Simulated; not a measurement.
# The crystal structure of CsHgBr₃

CsHgBr₃ in the cubic space group Pm3̄m, with a = 5.534 Å. The picture shows the structure after relaxing cell and atoms with PBEsol.

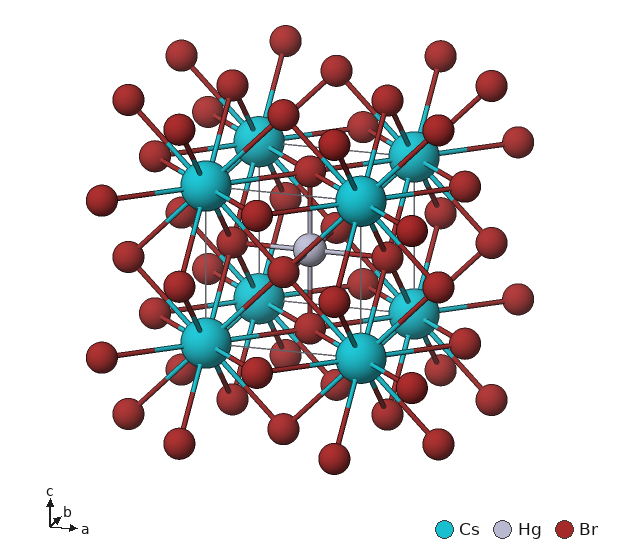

The frame is the conventional cell. Atoms beyond the cell are drawn where they complete the neighbours of those inside.

## Exercises

1. By how many Br atoms is Cs surrounded, and in which shape?
2. By how many Br atoms is Hg surrounded, and in which shape?

## Answers

1. Twelve Br, at the corners of a regular cuboctahedron, 3.91 Å away.
2. Six Br, at the corners of a regular octahedron, 2.77 Å away.

Measured cost: 3.7 s on 4 threads of Arm Neoverse V2, shared host (cell relaxation, PBEsol, CsHgBr3, 5 atoms, k-mesh 6×6×6, cutoff 420 eV).
